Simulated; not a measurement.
ScAl$_{2}$: single-point calculation

- system: ScAl$_{2}$ (Fd-3m, 6 atoms in the cell)
- method: DFT PBEsol, scalar-relativistic, plane waves, PAW, no spin polarisation

The structure derives from a Materials Project entry. Figures and captions count atoms from 1; the log counts them from 0 in places.

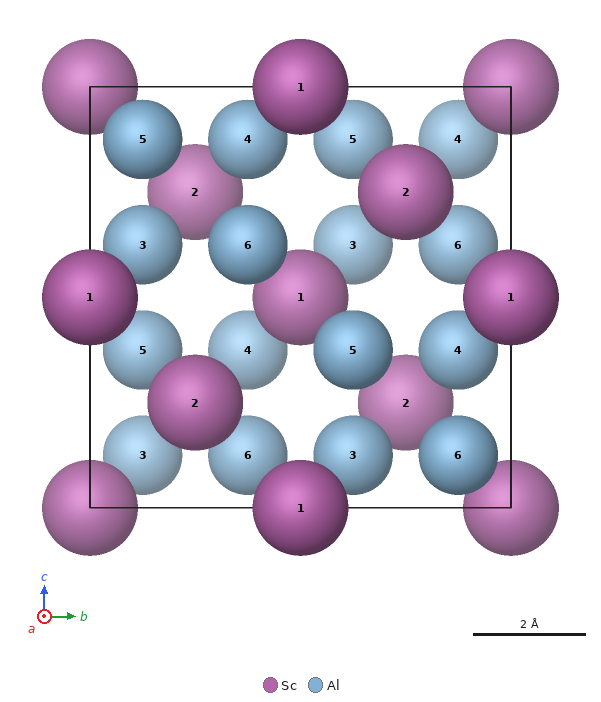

*The structure (spheres-only view of the cell 4 times as large as that of the calculation, set on its symmetry axes, along the a axis; atoms are numbered from 1 in the order of the input). An atom can appear more than once, as a periodic image.*

Input file:
```yaml
crystal:
  lattice:
    - [0.0, 3.7776526849, 3.7776526849]
    - [3.7776526849, 0.0, 3.7776526849]
    - [3.7776526849, 3.7776526849, 0.0]
  atoms:
    - { symbol: Sc, position: [0.5, 0.5, 0.5] }
    - { symbol: Sc, position: [0.75, 0.75, 0.75] }
    - { symbol: Al, position: [0.125, 0.125, 0.125] }
    - { symbol: Al, position: [0.625, 0.125, 0.125] }
    - { symbol: Al, position: [0.125, 0.625, 0.125] }
    - { symbol: Al, position: [0.125, 0.125, 0.625] }
basis:
  ecutwfc: 420
kpoints:
  mp_grid: { grid: [4, 4, 4] }
hamiltonian:
  xc: pbesol
scf:
  occupations: { method: gaussian, width: 0.1 }
output:
  forces: true
  stress: true
  eigenvalues: true
```

Machine: 1 thread of Intel Xeon (Sapphire Rapids), 16 GiB of memory available, shared host.

Launch command:
```bash
dft run input.yaml --threads 1 --pin off --max-ram 2560MiB --backend cpu --events-out ev --progress --plain --runs-dir out
```

The program's output:
```
Engine: dft, x86_64-unknown-linux-gnu
Pseudopotentials: kind: paw
Pseudopotential: Sc, paw, valence charge 11, recommended cutoff 420 eV (normal), Sc.paw
Pseudopotential: Al, paw, valence charge 3, recommended cutoff 420 eV (normal), Al.paw
Functional definition: PBEsol
  exchange = pbesol_x
  correlation = pbesol_c
Crystal: 6 atoms, lattice volume = 107.819 Å³
Basis set: ecut = 420 eV, 2085 PW (Γ), exchange–correlation on 72×72×72 points (8 copies of the dense FFT grid, shifted against one another)
Bands: 23, of which v1, the nominal top of the filled ones, is band 17 counted from 1 (16 counted from 0)
Symmetry: 48 space group operations
Space group: Fd-3m (ITA 227), of the structure as read, at distance tolerance 4.8e-5 Å
k-points: 8 of 64
Non-local potential: Sc, projectors of the file, l = 0: 3, l = 1: 2, l = 2: 3, l = 3: 1
Non-local potential: Al, projectors of the file, l = 0: 2, l = 1: 2, l = 2: 1
PAW form: soft (Blöchl's): semilocal exchange-correlation on the pseudo side does not see the compensation charge
PAW frozen core: Sc, regenerated for the run's functional, and the local potential with it (the file was generated under x = pbe(κ = 0.804, μ = 0.2195149727645171), c = pbe(β = 0.06672455060314922))
PAW frozen core: Al, regenerated for the run's functional, and the local potential with it (the file was generated under x = pbe(κ = 0.804, μ = 0.2195149727645171), c = pbe(β = 0.06672455060314922))
PAW one-centre angular grid: Sc, 590 points (default); XC on 64 Gauss nodes
PAW one-centre angular grid: Al, 110 points (default); XC on 64 Gauss nodes
Initial density: superposition of atomic densities (neutral atoms: chi_scale 0, normalization atom), corrected by the library's trained network
Initial wavefunctions: pseudopotential atomic-orbital guess
Functional: x = pbesol(κ = 0.804, μ = 0.12345679012345678), c = pbesol(β = 0.046)
SCF iter   1: F=—  HF=-6323.994146 eV  |F-HF|=—  |Δ(HF+E_count)|=         —  Δρ=3.72e-3  dr2=1.48e-2  ethr=1.77e-3  ⟨swp⟩=6.5  Hψ=972  notcnv=0
preconditioner: auto → none  [insulator: Δε(μ)=0.228 eV  Ē_g=5.049 eV  σ=0.100 eV  W_gap=0.82  n_scr=14 (ndim 8)  ℏωp=15.2 eV  f_vac=0.000  D(μ)=2.77/eV (n_scr^D=14)  ε∞_Penn≈10.0]
SCF iter   2: F=—  HF=-6323.990673 eV  |F-HF|=—  |Δ(HF+E_count)|=   3.47e-3  Δρ=1.25e-3  dr2=1.49e-3  ethr=4.35e-5  ⟨swp⟩=3.0  Hψ=420  notcnv=0  defer=7
SCF iter   3: F=—  HF=-6323.990576 eV  |F-HF|=—  |Δ(HF+E_count)|=   9.68e-5  Δρ=5.55e-4  dr2=2.46e-4  ethr=4.39e-6  ⟨swp⟩=2.0  Hψ=231  notcnv=0  defer=7
SCF iter   4: F=—  HF=-6323.990579 eV  |F-HF|=—  |Δ(HF+E_count)|=   2.68e-6  Δρ=1.20e-4  dr2=1.71e-5  ethr=7.25e-7  ⟨swp⟩=1.9  Hψ=219  notcnv=0  defer=7
SCF iter   5: F=—  HF=-6323.990602 eV  |F-HF|=—  |Δ(HF+E_count)|=   2.29e-5  Δρ=6.34e-6  dr2=3.69e-8  ethr=5.04e-8  ⟨swp⟩=2.0  Hψ=229  notcnv=0  defer=7
SCF iter   6: F=-6323.990602 eV  HF=-6323.990602 eV  |F-HF|=7.22e-10  |Δ(HF+E_count)|=   5.23e-9  Δρ=1.01e-6  dr2=1.13e-9  ethr=1.08e-10  ⟨swp⟩=5.8  Hψ=671  notcnv=0
SCF 1 converged in 6 iterations: F = -6323.990602 eV  dr2 = 1.13e-9
  greatest PAW one-centre occupation: 0.998 electrons in one spin orbital (limit 2), on the Sc atom at site 1 (counted from 0), in its partial waves of l = 0
```

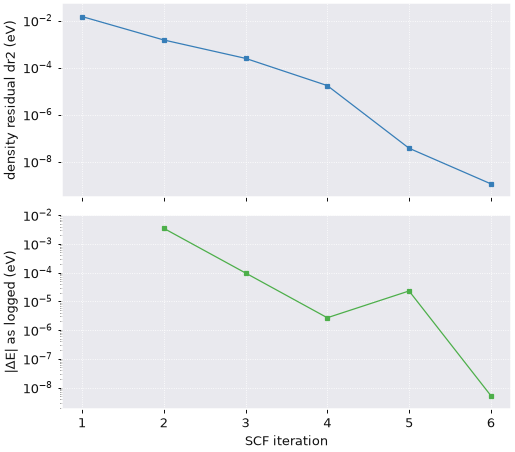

*Convergence of the self-consistent field: density residual dr2 and size of the energy change against the SCF iteration.*

The residual falls at every step.

```
SCF converged after 6 iterations
Free energy (F): -6323.990602 eV
Harris-Foulkes:  -6323.990602 eV  (|F-HF|=7.22e-10)
Internal energy: -6323.976835 eV  (E = F + TS)
E sigma→0 (E₀):  -6323.983718 eV
Entropy (-TS):   -0.013767 eV (-2.294 meV/atom)
Fermi energy:    9.050887 eV
--- Per-component energies (eV) ---
  E_band       = -287.890046
  E_kinetic    = 616.219891
  E_local      = -1951.922288  (includes V_loc(G=0)·N_el)
  E_nonlocal   = 209.771245
  E_hartree    = 730.604415
  E_xc         = -366.026561
  E_vxc        = -375.957164  (∫ρ·V_xc dr)
  E_paw        = -3683.877880  (= ΣΔE_a)
  E_vpaw       = -247.209030  (= ΣTr[D̂ρ^β])
  E_aug_tail   = 0.000010  (compensation charges beyond the density's cutoff)
  E_ewald      = -1879.080273
  E_core_change = 0.334606  (= ΣΔE_core)
  E_smearing   = -0.013767  (= −TS)
  E_closure    = -0.000000  (closes the sum)
  Σ components = -6323.990602   (vs F -6323.990602, Δ=0.00e0)
--- Forces (eV/Å), atoms counted from 1 ---
  atom   1  Sc     0.00000000     0.00000000    -0.00000000
  atom   2  Sc     0.00000000    -0.00000000    -0.00000000
  atom   3  Al    -0.00000000     0.00000000     0.00000000
  atom   4  Al    -0.00000000     0.00000000    -0.00000000
  atom   5  Al    -0.00000000     0.00000000    -0.00000000
  atom   6  Al    -0.00000000     0.00000000    -0.00000000
  max |Σ_I F_I| component: 1.39e-17 eV/Å
--- Stress (GPa, compression-positive) ---
       -0.922828       0.000000      -0.000000
        0.000000      -0.922828      -0.000000
       -0.000000       0.000000      -0.922828
  P = ⅓ Tr σ = -0.9228 GPa (-9.228 kbar)
--- Band table (eV; the first three rows and the last of 8) ---
  k-point 0: bands = ["-40.1825", "-40.1424", "-18.9558", "-18.9558", "-18.9558", "-18.8465", "-18.8465", "-18.8465", "-0.7103", "4.9811", "6.4446", "6.4446", "6.4446", "6.5371", "6.5371", "6.5371", "7.2631", "7.2631", "9.2881", "11.0655", "11.0655", "11.0655", "11.7350"]
  k-point 1: bands = ["-40.1783", "-40.1466", "-18.9625", "-18.9625", "-18.9559", "-18.8485", "-18.8400", "-18.8400", "-0.2649", "3.4253", "5.5050", "5.6648", "5.6648", "6.9259", "6.9259", "8.1155", "8.1155", "8.4639", "10.0220", "10.7603", "11.1236", "11.1236", "11.4563"]
  k-point 2: bands = ["-40.1725", "-40.1524", "-18.9686", "-18.9686", "-18.9565", "-18.8499", "-18.8341", "-18.8341", "0.5712", "1.9247", "5.2920", "5.3338", "5.3338", "7.0971", "7.0971", "8.5980", "8.8163", "8.8163", "10.6150", "10.6150", "10.8916", "11.5469", "11.8548"]
  k-point 7: bands = ["-40.1625", "-40.1625", "-18.9824", "-18.9824", "-18.9024", "-18.9024", "-18.8219", "-18.8219", "1.4831", "1.4831", "3.9969", "3.9969", "7.4035", "7.4035", "7.4422", "7.4422", "9.3944", "9.3944", "10.0108", "10.0108", "10.8309", "10.8309", "12.2071"]
```

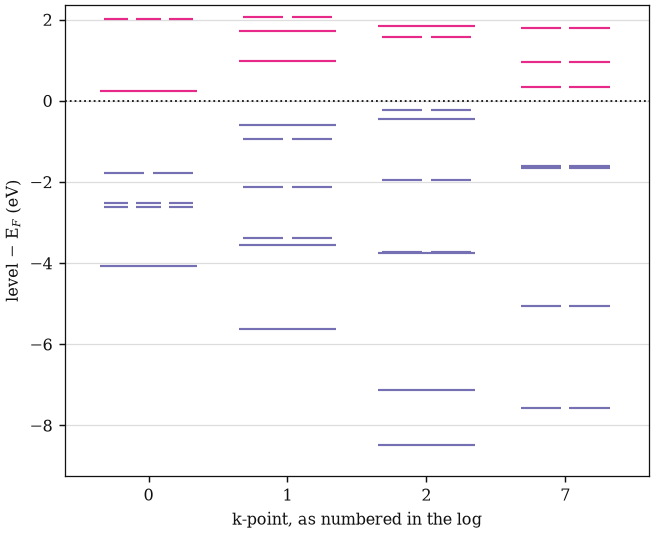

*Kohn–Sham levels near the Fermi level (dotted) at the few k-points that the log prints; levels within 0.02 eV of each other stand side by side.*

The system is metallic on the full mesh.

Results in brief:

| quantity | value |
| --- | --- |
| outcome | converged |
| space group (tolerance 0.01 Å) | Fd-3m (227) |
| electrons treated | 34 |
| free energy | −6323.9906 eV |
| Fermi energy | 9.051 eV |
| gap on the k-point mesh | none (metallic) |
| pressure | −0.92 GPa |
| largest force (length of the vector) | under 0.001 eV/Å |
| wall time | 2.8 s |
| peak memory | 0.4 GiB |
